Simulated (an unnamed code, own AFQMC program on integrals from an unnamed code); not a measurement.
# N2H (doublet): AFQMC on the coupled-cluster ladder at distance N1–N2 = 2.582 Å, cc-pVDZ

Aim: compute N2H (doublet) with auxiliary-field quantum Monte Carlo on the same integrals as coupled cluster, and set the energies side by side.

Program: unnamed code, Gaussian basis, and an in-house AFQMC program on its integrals; all values are calculated. Level of theory: cc-pVDZ, frozen cores. These are calculated values, not measurements.

The runs, in order: PBE (unrestricted); r2SCAN (unrestricted); PBE0 (unrestricted); B3LYP (unrestricted); wB97M-V (unrestricted); B2PLYP (unrestricted); Phaseless AFQMC, single-determinant trial on ROHF; CCSD(T) on UHF; CCSDT(Q) on UHF; Phaseless AFQMC, CISD trial on UHF; Phaseless AFQMC, single-determinant trial on UHF.

4 further runs of the same task are left out: 1 for a known fault of the program, 3 that didn't finish.

## 1. What is computed

The geometry derives from a PBE0/def2-TZVP stationary point (not a proven minimum). One bond is set to the value named and the two fragments are kept rigid.

3 atoms, charge 0, spin multiplicity 2.

Atoms are counted from 1 here; the program's logs count them from 0.

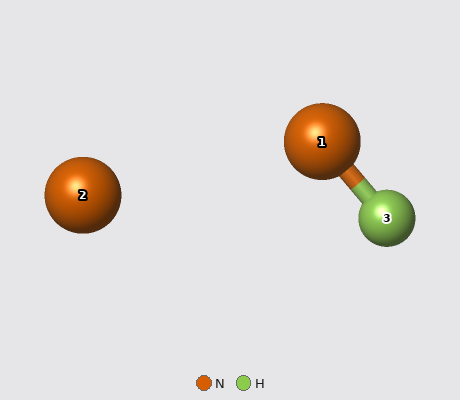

The geometry (nitrogen orange, hydrogen green); atoms are numbered from 1 in the order of the file.

## 2. PBE (unrestricted)

in.yaml reads:

```yaml
crystal:
  periodic: [false, false, false]
  atoms:
    - {symbol: N, position_ang: [0.000000, -0.251172, 1.203726]}
    - {symbol: N, position_ang: [0.000000, 0.209144, -1.336910]}
    - {symbol: H, position_ang: [0.000000, 0.584035, 1.850771]}
basis:
  gaussian: {orbitals: cc-pVDZ}
magnetization: {spin_polarized: true, initial_magnetization: 1}
hamiltonian: {xc: {name: PBE}}
output: {orbitals: {seedname: orbitals}}
```

Launch:

```sh
> dft run in.yaml --threads 1 --pin off --events-out ev --progress --plain --max-ram 1382MiB
```

The program printed:

```text
Functional definition: PBE
  name "PBE"
  cite "Perdew, Burke & Ernzerhof, Phys. Rev. Lett. 77, 3865 (1996) doi:10.1103/PhysRevLett.77.3865"
  parent pbe
  parameter kappa = 0.804
  parameter beta = 0.06672455060314922
  exchange = pbe_x(kappa = kappa, mu = beta*pi^2/3)
  correlation = pbe_c(beta = beta)
322 factors; integrals over basis functions are off by at most 4.5e-4 eV
mean field evaluation 1: about -2948.3951 eV, gradient 7.1e1 eV
mean field evaluation 2: about -2725.1854 eV, gradient 1.6e2 eV
mean field evaluation 4: about -2943.8040 eV, gradient 5.9e1 eV
mean field evaluation 8: about -2983.9030 eV, gradient 3.2e0 eV
mean field evaluation 16: about -2984.4251 eV, gradient 1.2e-5 eV
mean field evaluation 32: about -2972.7467 eV, gradient 3.7e1 eV
mean field -2984.42512066 eV, -109.6756002681 hartree, gradient 1.2e-5 eV, S^2 2.568736; 2 other end points of the search recorded, 0 dependent functions left out
reference -2984.42513705 eV, -109.6756008707 hartree; 8, 7 occupied and 25, 26 virtual orbitals, 322 factors
Total energy: -2984.42513705 eV, -109.6756008707 hartree
```

Wall time 1.2 s (1 thread of AMD EPYC 7R43 (Zen 3), shared host).

From the report: ⟨S²⟩ of the determinant 2.569 (pure doublet: 0.75). The determinant is far from a pure spin state, so its energy mixes those of several spin states (harmless only where they are near-degenerate, as at dissociation).

## 3. r2SCAN (unrestricted)

Changes to in.yaml since step 2:

```diff
@@ -9,3 +9,2 @@
 magnetization: {spin_polarized: true, initial_magnetization: 1}
-hamiltonian: {xc: {name: PBE}}
-output: {orbitals: {seedname: orbitals}}
+hamiltonian: {xc: {name: r2SCAN}}
```

Launched as before.

The program printed:

```text
Functional definition: r2SCAN
  name "r2SCAN"
  cite "Furness, Kaplan, Ning, Perdew & Sun, J. Phys. Chem. Lett. 11, 8208 (2020) doi:10.1021/acs.jpclett.0c02405"
  cite "Furness, Kaplan, Ning, Perdew & Sun, J. Phys. Chem. Lett. 11, 9248 (2020) doi:10.1021/acs.jpclett.0c03077"
  parent r2scan
  parameter k0 = 0.174
  parameter k1 = 0.065
  parameter a1 = 4.9479
  exchange = r2scan_x(k0 = k0, k1 = k1, a1 = a1)
  correlation = r2scan_c
322 factors; integrals over basis functions are off by at most 4.5e-4 eV
mean field evaluation 1: about -2951.8103 eV, gradient 6.7e1 eV
mean field evaluation 2: about -2786.8074 eV, gradient 1.5e2 eV
mean field evaluation 4: about -2942.9150 eV, gradient 6.0e1 eV
mean field evaluation 8: about -2986.2599 eV, gradient 3.9e0 eV
mean field evaluation 16: about -2986.9239 eV, gradient 9.9e-6 eV
mean field evaluation 32: about -2877.8202 eV, gradient 8.3e1 eV
mean field -2986.92390274 eV, -109.7674288159 hartree, gradient 9.9e-6 eV, S^2 2.649792; 2 other end points of the search recorded, 0 dependent functions left out
reference -2986.92390765 eV, -109.7674289965 hartree; 8, 7 occupied and 25, 26 virtual orbitals, 322 factors
Total energy: -2986.92390765 eV, -109.7674289965 hartree
```

It took 2.6 s on 1 thread of AMD EPYC 7R43 (Zen 3), shared host.

From the report: ⟨S²⟩ of the determinant 2.650 (pure doublet: 0.75). The determinant is far from a pure spin state, so its energy mixes those of several spin states (harmless only where they are near-degenerate, as at dissociation).

## 4. PBE0 (unrestricted)

Changes to in.yaml since step 3:

```diff
@@ -9,2 +9,3 @@
 magnetization: {spin_polarized: true, initial_magnetization: 1}
-hamiltonian: {xc: {name: r2SCAN}}
+hamiltonian: {xc: {name: PBE0}}
+output: {orbitals: {seedname: orbitals}}
```

The command is unchanged.

The program printed:

```text
Functional definition: PBE0
  name "PBE0"
  cite "Adamo & Barone, J. Chem. Phys. 110, 6158 (1999) doi:10.1063/1.478522"
  cite "Perdew, Burke & Ernzerhof, Phys. Rev. Lett. 77, 3865 (1996) doi:10.1103/PhysRevLett.77.3865"
  parent pbe
  parameter a = 0.25
  parameter kappa = 0.804
  parameter beta = 0.06672455060314922
  exchange = (1 - a)*pbe_x(kappa = kappa, mu = beta*pi^2/3) + a*exact_x
  correlation = pbe_c(beta = beta)
322 factors; integrals over basis functions are off by at most 4.5e-4 eV
mean field evaluation 1: about -2953.2963 eV, gradient 6.3e1 eV
mean field evaluation 2: about -2805.2067 eV, gradient 1.4e2 eV
mean field evaluation 4: about -2974.8038 eV, gradient 3.5e1 eV
mean field evaluation 8: about -2974.8041 eV, gradient 3.5e1 eV
mean field evaluation 16: about -2984.9585 eV, gradient 7.0e-5 eV
mean field evaluation 32: about -2984.9585 eV, gradient 3.4e-5 eV
mean field -2984.95850152 eV, -109.6952016532 hartree, gradient 7.0e-5 eV, S^2 2.667764; 2 other end points of the search recorded, 0 dependent functions left out
reference -2984.95851361 eV, -109.6952020975 hartree; 8, 7 occupied and 25, 26 virtual orbitals, 322 factors
Total energy: -2984.95851361 eV, -109.6952020975 hartree
```

Run time: 1.3 s. Hardware: 1 thread of AMD EPYC 7R43 (Zen 3), shared host.

From the report: ⟨S²⟩ of the determinant 2.668 (pure doublet: 0.75). The determinant is far from a pure spin state, so its energy mixes those of several spin states (harmless only where they are near-degenerate, as at dissociation).

## 5. B3LYP (unrestricted)

Changes to in.yaml since step 4:

```diff
@@ -9,3 +9,2 @@
 magnetization: {spin_polarized: true, initial_magnetization: 1}
-hamiltonian: {xc: {name: PBE0}}
-output: {orbitals: {seedname: orbitals}}
+hamiltonian: {xc: {name: B3LYP}}
```

Same command.

The program printed:

```text
Functional definition: B3LYP
  name "B3LYP"
  cite "Stephens, Devlin, Chabalowski & Frisch, J. Phys. Chem. 98, 11623 (1994) doi:10.1021/j100096a001"
  cite "Becke, Phys. Rev. A 38, 3098 (1988) doi:10.1103/PhysRevA.38.3098"
  cite "Lee, Yang & Parr, Phys. Rev. B 37, 785 (1988) doi:10.1103/PhysRevB.37.785"
  cite "Vosko, Wilk & Nusair, Can. J. Phys. 58, 1200 (1980) doi:10.1139/p80-159"
  parameter a0 = 0.2
  parameter ax = 0.72
  parameter ac = 0.81
  exchange = (1 - a0 - ax)*slater_x + ax*b88_x + a0*exact_x
  correlation = (1 - ac)*vwn_rpa_c + ac*lyp_c
322 factors; integrals over basis functions are off by at most 4.5e-4 eV
mean field evaluation 1: about -2955.6223 eV, gradient 6.6e1 eV
mean field evaluation 2: about -2799.6496 eV, gradient 1.5e2 eV
mean field evaluation 4: about -2981.7617 eV, gradient 2.2e1 eV
mean field evaluation 8: about -2988.2593 eV, gradient 1.1e0 eV
mean field evaluation 16: about -2988.2896 eV, gradient 7.0e-4 eV
mean field evaluation 32: about -2988.2896 eV, gradient 1.9e-4 eV
mean field -2988.28959739 eV, -109.8176171687 hartree, gradient 4.0e-5 eV, S^2 2.643157; 2 other end points of the search recorded, 0 dependent functions left out
reference -2988.28972905 eV, -109.8176220071 hartree; 8, 7 occupied and 25, 26 virtual orbitals, 322 factors
Total energy: -2988.28972905 eV, -109.8176220071 hartree
```

It took 1.1 s on 1 thread of AMD EPYC 7R43 (Zen 3), shared host.

From the report: ⟨S²⟩ of the determinant 2.643 (pure doublet: 0.75). The determinant is far from a pure spin state, so its energy mixes those of several spin states (harmless only where they are near-degenerate, as at dissociation).

## 6. wB97M-V (unrestricted)

Changes to in.yaml since step 5:

```diff
@@ -9,2 +9,3 @@
 magnetization: {spin_polarized: true, initial_magnetization: 1}
-hamiltonian: {xc: {name: B3LYP}}
+hamiltonian: {xc: {name: wB97M-V}}
+output: {orbitals: {seedname: orbitals}}
```

Launched as before.

The program printed:

```text
Functional definition: wB97M-V
  name "wB97M-V"
  cite "Mardirossian & Head-Gordon, J. Chem. Phys. 144, 214110 (2016) doi:10.1063/1.4952647"
  cite "Becke, J. Chem. Phys. 107, 8554 (1997) doi:10.1063/1.475007"
  cite "Vydrov & Van Voorhis, J. Chem. Phys. 133, 244103 (2010) doi:10.1063/1.3521275"
  # Of w^i u^j: cxij and so on, Table III.
  parameter omega = 0.3/bohr
  parameter cx = 0.15
  parameter cx01 = 1.007
  parameter cx10 = 0.259
  parameter css00 = 0.443
  parameter css04 = -1.437
  parameter css10 = -4.535
  parameter css20 = -3.390
  parameter css43 = 4.278
  parameter cos00 = 1.000
  parameter cos10 = 1.358
  parameter cos20 = 2.924
  parameter cos21 = -8.812
  parameter cos60 = -1.390
  parameter cos61 = 9.142
  parameter b = 6.0
  parameter c = 0.01
  gx(w, u) = 1 - cx + cx01*u + cx10*w
  gss(w, u) = css00 + css04*u^4 + css10*w + css20*w^2 + css43*w^4*u^3
  gos(w, u) = cos00 + cos10*w + (cos20 + cos21*u)*w^2 + (cos60 + cos61*u)*w^6
  exchange = spin_sum(e_x_unif_sr(omega)*gx(b97_w, b97_u_x)) + cx*exact_x_sr(omega) + exact_x_lr(omega)
  correlation = spin_sum(e_c_pw_mod_same_spin*gss(b97_w, b97_u_same))
      + integral(e_c_pw_mod_opposite_spin*gos(b97_w_opposite, b97_u_opposite)) + vv10(b, c)
322 factors; integrals over basis functions are off by at most 4.5e-4 eV
80 factors; integrals over basis functions are off by at most 1.6e-5 eV
mean field evaluation 1: about -2961.0854 eV, gradient 5.7e1 eV
mean field evaluation 2: about -2832.8336 eV, gradient 1.3e2 eV
mean field evaluation 4: about -2979.2985 eV, gradient 2.6e1 eV
mean field evaluation 8: about -2983.2368 eV, gradient 1.5e1 eV
mean field evaluation 16: about -2987.3132 eV, gradient 2.5e-4 eV
mean field evaluation 32: about -2987.3132 eV, gradient 1.9e-4 eV
mean field evaluation 64: about -2985.7821 eV, gradient 2.8e-4 eV
mean field -2987.31321327 eV, -109.7817357141 hartree, gradient 2.5e-5 eV, S^2 2.676490; 2 other end points of the search recorded, 0 dependent functions left out
reference -2987.31323233 eV, -109.7817364146 hartree; 8, 7 occupied and 25, 26 virtual orbitals, 322 factors
Total energy: -2987.31323233 eV, -109.7817364146 hartree
```

Run time: 4.2 s. Hardware: 1 thread of AMD EPYC 7R43 (Zen 3), shared host.

From the report: ⟨S²⟩ of the determinant 2.676 (pure doublet: 0.75). The determinant is far from a pure spin state, so its energy mixes those of several spin states (harmless only where they are near-degenerate, as at dissociation).

## 7. B2PLYP (unrestricted)

Changes to in.yaml since step 6:

```diff
@@ -9,3 +9,3 @@
 magnetization: {spin_polarized: true, initial_magnetization: 1}
-hamiltonian: {xc: {name: wB97M-V}}
-output: {orbitals: {seedname: orbitals}}
+hamiltonian: {xc: {name: B2PLYP}}
+correlation: {electrons: outside_noble_gas}
```

The command is unchanged.

The program printed:

```text
Functional definition: B2PLYP
  name "B2PLYP"
  cite "Grimme, J. Chem. Phys. 124, 034108 (2006) doi:10.1063/1.2148954"
  cite "Becke, Phys. Rev. A 38, 3098 (1988) doi:10.1103/PhysRevA.38.3098"
  cite "Lee, Yang & Parr, Phys. Rev. B 37, 785 (1988) doi:10.1103/PhysRevB.37.785"
  parameter a = 0.53
  parameter c = 0.27
  exchange = (1 - a)*b88_x + a*exact_x
  correlation = (1 - c)*lyp_c + c*(mp2_os + mp2_ss)
322 factors; integrals over basis functions are off by at most 4.5e-4 eV
mean field evaluation 1: about -2955.2742 eV, gradient 5.7e1 eV
mean field evaluation 2: about -2955.2743 eV, gradient 5.7e1 eV
mean field evaluation 4: about -2957.0526 eV, gradient 5.6e1 eV
mean field evaluation 8: about -2981.3189 eV, gradient 1.3e1 eV
mean field evaluation 16: about -2984.1510 eV, gradient 7.6e-3 eV
mean field evaluation 32: about -2984.1504 eV, gradient 1.9e-1 eV
mean field evaluation 64: about -2982.9159 eV, gradient 4.8e-5 eV
mean field evaluation 96: about -2955.4802 eV, gradient 3.2e1 eV
mean field evaluation 128: about -2982.9039 eV, gradient 6.0e-1 eV
mean field -2984.15102465 eV, -109.6655274257 hartree, gradient 7.3e-6 eV, S^2 2.706372; 4 other end points of the search recorded, 0 dependent functions left out
2 core orbitals not correlated: weight in the atoms' cores, before any rotation towards them, 1.000 or more for the frozen orbitals, at most 0.000 for the correlated occupied ones
reference -2984.15110821 eV, -109.6655304963 hartree; 6, 5 occupied and 25, 26 virtual orbitals, 322 factors
second order -5.82161189 eV of doubles, -0.00000000 eV of singles
Total energy: -2985.72294342 eV, -109.7232943749 hartree
```

It took 2.2 s on 1 thread of AMD EPYC 7R43 (Zen 3), shared host.

From the report: ⟨S²⟩ of the determinant 2.706 (pure doublet: 0.75). The determinant is far from a pure spin state, so its energy mixes those of several spin states (harmless only where they are near-degenerate, as at dissociation).

## 8. Phaseless AFQMC, single-determinant trial on ROHF

It reads the integrals that the CCSD(T) run on this determinant wrote.

Launch:

```sh
> afqmc ham --method phaseless --trial hf --walkers 120 --populations 1 --least-time 40 --time-step 0.005 --steps-per-block 20 --equilibration-blocks 160 --max-blocks 600 --target-error 0.0024000000000000002 --factor-cut 1e-05 --start spin_pure --seed 1977 --taylor-order 6
```

The program printed:

```text
orbitals 31  electrons 6 5  factors 205 of 322
reference energy -108.92275605 Eh
CCSD correlation -0.61556987 Eh in 53 cycles, weight of the determinant in the CISD state 0.2538
energy of the start -108.922758 Eh
 block  time / (1/Eh)  mean weight  energy / Eh
     1     0.100  1.0016  -109.004671
     2     0.200  1.0041  -109.090461
     3     0.300  1.0026  -109.153076
     4     0.400  1.0059  -109.210646
     5     0.500  1.0039  -109.242506
     6     0.600  1.0008  -109.243760
     7     0.700  0.9999  -109.230260
     8     0.800  1.0045  -109.237689
     9     0.900  1.0001  -109.260937
    10     1.000  1.0013  -109.281669
    20     2.000  1.0026  -109.382817
    39     3.900  0.9999  -109.388611
    58     5.800  1.0001  -109.330849
    77     7.700  1.0023  -109.342470
    96     9.600  1.0002  -109.264745
   115    11.500  0.9984  -109.292173
   134    13.400  0.9997  -109.364629
   153    15.300  1.0027  -109.297411
   172    17.200  1.0016  -109.338455
   191    19.100  0.9926  -109.741017
   210    21.000  0.9971  -109.271158
   229    22.900  0.9996  -109.417240
   248    24.800  1.0013  -109.302120
   267    26.700  0.9994  -109.311502
   286    28.600  1.0004  -109.367812
   305    30.500  0.9983  -109.348032
   324    32.400  0.9987  -109.364422
   343    34.300  0.9976  -109.349877
   362    36.200  1.0013  -109.362664
   381    38.100  0.9993  -109.348343
   400    40.000  1.0048  -109.378249
   419    41.900  1.0016  -109.332688
   438    43.800  0.9999  -109.302971
   457    45.700  0.9991  -109.263631
   476    47.600  1.0002  -109.330063
   495    49.500  1.0000  -109.262812
   514    51.400  0.9986  -109.437899
   533    53.300  0.9990  -109.280177
   552    55.200  0.9987  -109.433430
   571    57.100  1.0034  -109.572665
   590    59.000  1.0014  -109.297760
   609    60.900  0.9992  -109.376992
   628    62.800  1.0007  -109.443147
   647    64.700  1.0011  -109.287845
   666    66.600  0.9965  -109.336040
   685    68.500  1.0003  -109.357304
   704    70.400  1.0016  -109.462235
   723    72.300  1.0011  -109.343580
   742    74.200  0.9984  -109.325170
blocks merged  error / Eh  count
     1  0.002845  600
     2  0.003606  300
     4  0.004632  150
     8  0.005657  75
    16  0.006763  37
    32  0.008316  18
    64  0.010864  9
energy -109.366917 +/- 0.008316 Eh
```

Hardware: 1 thread of AMD EPYC 7R43 (Zen 3), shared host.

Energy -2976.0254 ± 0.2263 eV. The run doesn't count as converged. Caveats: constraint bias not in the error; error above the target; amplitudes from another CCSD root; no end. The error still grows with block length (0.1840 to 0.2956 eV), so the bar may be too small.

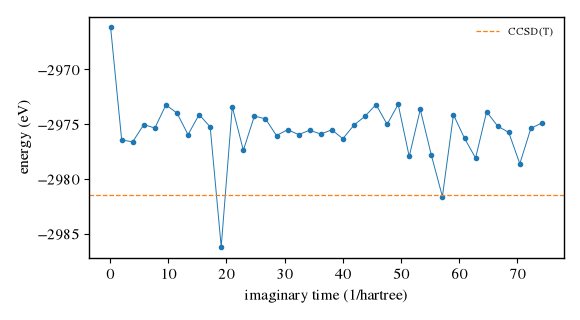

Block energies along the walk.

## 9. CCSD(T) on UHF

Changes to in.yaml since step 7:

```diff
@@ -9,3 +9,2 @@
 magnetization: {spin_polarized: true, initial_magnetization: 1}
-hamiltonian: {xc: {name: B2PLYP}}
-correlation: {electrons: outside_noble_gas}
+correlation: {method: ccsd_t, electrons: outside_noble_gas, hamiltonian_folder: ham}
```

Launch:

```sh
> dft run in.yaml --threads 1 --pin off --events-out ev --progress --plain --max-ram 1382MiB
```

The program printed:

```text
Functional definition: HF
  name "HF"
  cite "Fock, Z. Phys. 61, 126 (1930) doi:10.1007/BF01340294"
  parent pbe
  exchange = exact_x
  correlation = 0
322 factors; integrals over basis functions are off by at most 4.5e-4 eV
mean field evaluation 1: about -2948.4997 eV, gradient 4.8e1 eV
mean field evaluation 2: about -2948.5004 eV, gradient 4.8e1 eV
mean field evaluation 4: about -2964.1831 eV, gradient 1.2e1 eV
mean field evaluation 8: about -2969.0599 eV, gradient 1.0e0 eV
mean field evaluation 16: about -2969.1057 eV, gradient 1.8e-1 eV
mean field evaluation 32: about -2973.2013 eV, gradient 1.2e-3 eV
mean field evaluation 64: about -2969.0196 eV, gradient 1.8e0 eV
mean field evaluation 96: about -2973.1899 eV, gradient 1.3e0 eV
mean field evaluation 128: about -2975.6877 eV, gradient 2.0e-1 eV
mean field evaluation 160: about -2973.9763 eV, gradient 1.0e-1 eV
mean field evaluation 192: about -2974.0332 eV, gradient 1.8e-1 eV
mean field evaluation 224: about -2973.9574 eV, gradient 6.1e-1 eV
mean field evaluation 256: about -2974.0275 eV, gradient 1.8e-1 eV
mean field evaluation 288: about -2974.0489 eV, gradient 5.9e-4 eV
mean field evaluation 320: about -2973.1626 eV, gradient 1.0e-2 eV
mean field evaluation 352: about -2973.1865 eV, gradient 1.6e-1 eV
mean field evaluation 384: about -2973.1610 eV, gradient 1.7e0 eV
mean field -2975.68871130 eV, -109.3545431460 hartree, gradient 1.8e-6 eV, S^2 2.741856; 10 other end points of the search recorded, 0 dependent functions left out
determinant -2975.68871130 eV, -109.3545431460 hartree, with singles and doubles -2981.49102534 eV, -109.5677742540 hartree
determinant -2974.04890589 eV, -109.2942814089 hartree, with singles and doubles -2980.40060609 eV, -109.5277020856 hartree
determinant -2974.03162977 eV, -109.2936465229 hartree, with singles and doubles -2980.43094421 eV, -109.5288169909 hartree
determinant -2973.20134501 eV, -109.2631341208 hartree, with singles and doubles -2979.78740902 eV, -109.5051675089 hartree
determinant -2973.17331356 eV, -109.2621039842 hartree, with singles and doubles -2979.80907202 eV, -109.5059636097 hartree
determinant -2973.16261207 eV, -109.2617107114 hartree, with singles and doubles -2979.83199594 eV, -109.5068060483 hartree
determinant -2969.12461414 eV, -109.1133170248 hartree, with singles and doubles -2976.19496980 eV, -109.3731478026 hartree
2 core orbitals not correlated: weight in the atoms' cores, before any rotation towards them, 1.000 or more for the frozen orbitals, at most 0.000 for the correlated occupied ones
reference -2975.68871130 eV, -109.3545431460 hartree; 6, 5 occupied and 25, 26 virtual orbitals, 322 factors
second order -4.81839147 eV of doubles, -0.00000000 eV of singles
cycle   1  -5.80243692 eV  change   -1.2e-4 eV  update   1.4e-3
cycle   2  -5.80316975 eV  change   -7.3e-4 eV  update   1.3e-3
cycle   3  -5.80345747 eV  change   -2.9e-4 eV  update   7.9e-4
cycle   4  -5.80366868 eV  change   -2.1e-4 eV  update   5.3e-4
cycle   5  -5.80420943 eV  change   -5.4e-4 eV  update   3.4e-4
cycle   6  -5.80445279 eV  change   -2.4e-4 eV  update   2.5e-4
cycle   7  -5.80419121 eV  change    2.6e-4 eV  update   1.7e-4
cycle   8  -5.80406255 eV  change    1.3e-4 eV  update   9.3e-5
cycle   9  -5.80414393 eV  change   -8.1e-5 eV  update   6.2e-5
cycle  10  -5.80420490 eV  change   -6.1e-5 eV  update   3.9e-5
cycle  11  -5.80421695 eV  change   -1.2e-5 eV  update   2.6e-5
cycle  12  -5.80419546 eV  change    2.1e-5 eV  update   1.2e-5
cycle  13  -5.80419218 eV  change    3.3e-6 eV  update   6.8e-6
perturbative correction -0.06866485 eV, -0.0025233866 hartree
Total energy: -2981.56156832 eV, -109.5703666608 hartree
```

Wall time 3.6 s (1 thread of AMD EPYC 7R43 (Zen 3), shared host).

From the report: ⟨S²⟩ of the determinant 2.742 (pure doublet: 0.75); correlation -5.8729 eV; T1 0.010; largest double amplitude 0.04. The determinant is far from a pure spin state, so its energy mixes those of several spin states (harmless only where they are near-degenerate, as at dissociation).

This run also writes the integrals to the folder ham.

[end of part 1 of 2]
